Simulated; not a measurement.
**Cs₂KGaI₆: densities and their changes**

Space group Fm-3m. The cell comes from a database of computed structures, not from a measurement.

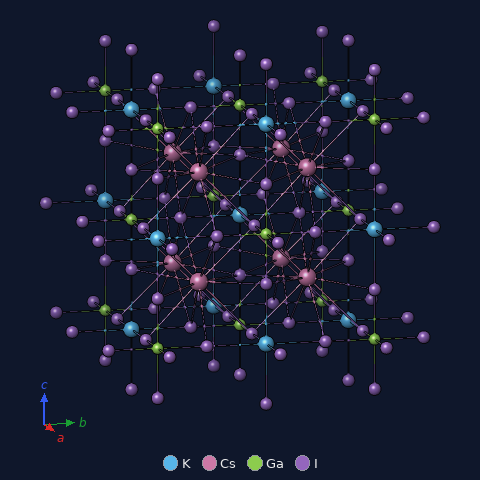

The conventional cell.

Input

```
crystal:
  lattice:
    - [0.0, 6.226346, 6.226346]
    - [6.226346, 0.0, 6.226346]
    - [6.226346, 6.226346, 0.0]
  atoms:
    - { symbol: K, position: [0.5, 0.5, 0.5] }
    - { symbol: Cs, position: [0.75, 0.75, 0.75] }
    - { symbol: Cs, position: [0.25, 0.25, 0.25] }
    - { symbol: Ga, position: [0.0, 0.0, 0.0] }
    - { symbol: I, position: [0.773422, 0.226578, 0.226578] }
    - { symbol: I, position: [0.226578, 0.226578, 0.773422] }
    - { symbol: I, position: [0.226578, 0.773422, 0.773422] }
    - { symbol: I, position: [0.226578, 0.773422, 0.226578] }
    - { symbol: I, position: [0.773422, 0.226578, 0.773422] }
    - { symbol: I, position: [0.773422, 0.773422, 0.226578] }
basis:
  ecutwfc: 420
  fft_grid_basis: typed
kpoints:
  mp_grid: { grid: [4, 4, 4] }
hamiltonian:
  xc: pbesol
scf:
  occupations: { method: gaussian, width: 0.05 }
output:
  forces: true
  stress: true
  eigenvalues: true
  bader: true
  write_density: true
  volumetric_format: npy
  elf: true
```

Command:

```sh
dft run input.yaml --threads 2 --pin off --max-ram 4096MiB --backend cpu --events-out ev --progress --plain --runs-dir out
```

The picture shows the conventional cell (a = 12.45 Å, b = 12.45 Å, c = 12.45 Å, α = 90.00°, β = 90.00°, γ = 90.00°).

Method: DFT PBEsol, scalar-relativistic, plane waves, PAW.

Core electrons are frozen (PAW), so the maps are meaningful between the atoms, not at the nuclei.

## 1. Bonding charge

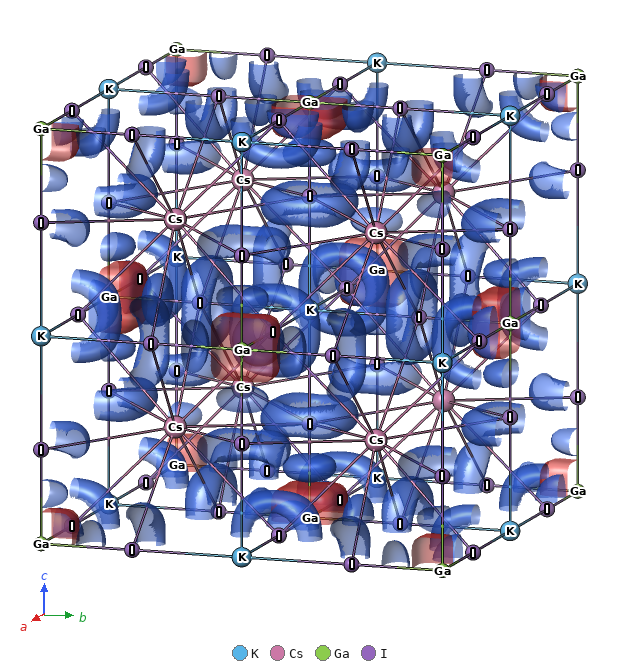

Bonding charge density, ρ(crystal) − Σ ρ(neutral atoms): blue surfaces at +0.015 and red ones at −0.015 e/Å³, in the conventional cell seen slightly off an axis (the regions close to the nuclei are left out). Cores are masked to 1.0 Å (K), 1.0 Å (Cs), 0.8 Å (Ga) and 0.9 Å (I).

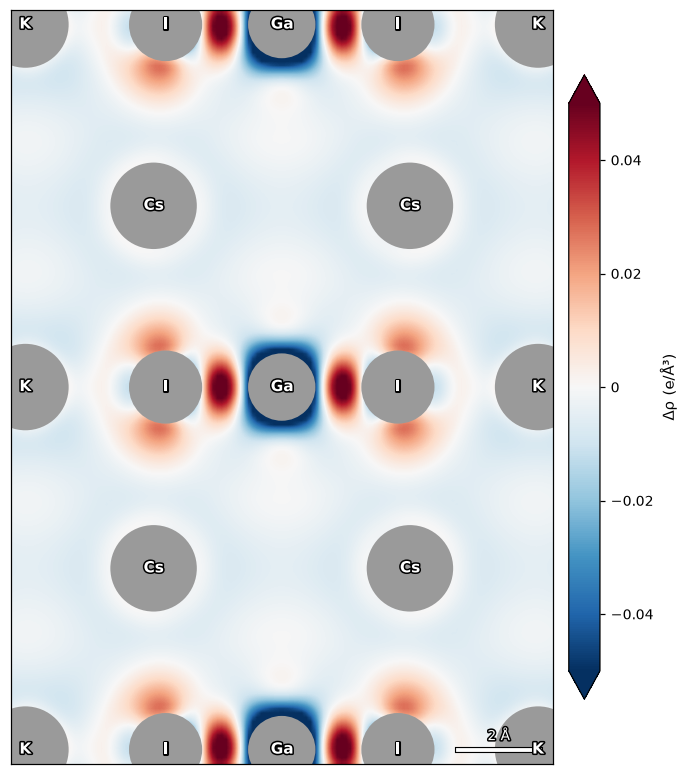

The same field as a map on the (011) plane of the conventional cell, with grey discs over the atomic cores.

Question: Describe the bonding charge.

Answer: Ga–I (2.82 Å): Δρ is +0.06 e/Å³ at the midpoint.
I–K (3.40 Å): Δρ is about zero at the midpoint, so little or no bond charge builds up halfway.
Over the whole cell, outside the masked cores, the largest gain, 0.06 e/Å³, lies 1.3 Å from an iodine nucleus and 1.6 Å from a gallium one, and the largest loss lies at the edge of the masked core of Ga.
The rearranged charge, half the integral of |Δρ|, is about 0.15 e an atom.
Bader charges: K +0.80, Cs +0.86, Ga +1.00 and I −0.59 e.

## 2. Doping

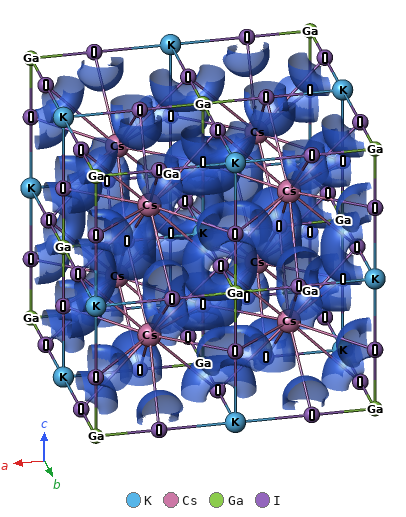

Where the hole sits when 0.25 electron is taken from the 10-atom cell of the calculation (uniform compensating background, atoms fixed); the change of density for each carrier, counted positive where the carrier is: blue surfaces at +0.004 and red ones at −0.004 1/Å³, in the conventional cell seen at an oblique angle (the regions close to the nuclei are left out). Cores are masked to 1.0 Å (K), 1.0 Å (Cs), 0.8 Å (Ga) and 0.9 Å (I).

Question: Where does the doped charge go?

Answer: Summed over atomic cells sized by the Bader volumes, the hole divides as I about 90 %, Cs little, K little and Ga little; the most favoured element is I, which fills 70 % of the volume. Over the whole cell, outside the cores, it is densest 1.0 Å from an iodine nucleus. The counter-flow of charge adds up to under 0.1 e for each carrier. These are shares of the net change, screening included; the states that take the carrier can be more concentrated.

## 3. Moving an atom

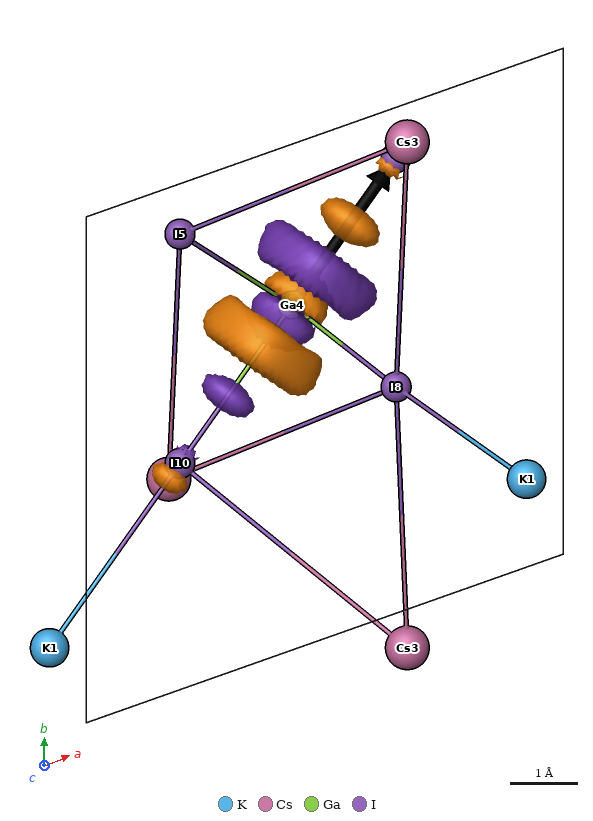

Ga4 was moved by 0.10 Å along [1 1 −1] in the axes of the cell drawn (arrow, not to scale). Change of the density less the rigid motion of the neutral atom's own density: orange surfaces at +0.005 and purple ones at −0.005 e/Å³, in the cell of the calculation (origin moved) seen along the c axis.

Question: How do the electrons respond beyond following the atom?

Answer: About 0.12 e is rearranged in the cell. Outside the cores the largest gain lies at the edge of the masked core of Ga, and the largest loss lies there too, on other sides.

Question: How much does the computed force on the atom change?

Answer: The force on it changes by 0.39 eV/Å along the move, against it: a stiffness of about 3.9 eV/Å² for this sublattice shift.

Cost: 3 timed runs behind this (inputs of 10 atoms) needed 48 to 79 s of wall time each, on 2 threads of Intel Xeon Platinum 8259CL (Skylake/Cascade Lake). The hosts were shared, so the times are rough. The program was a development build.
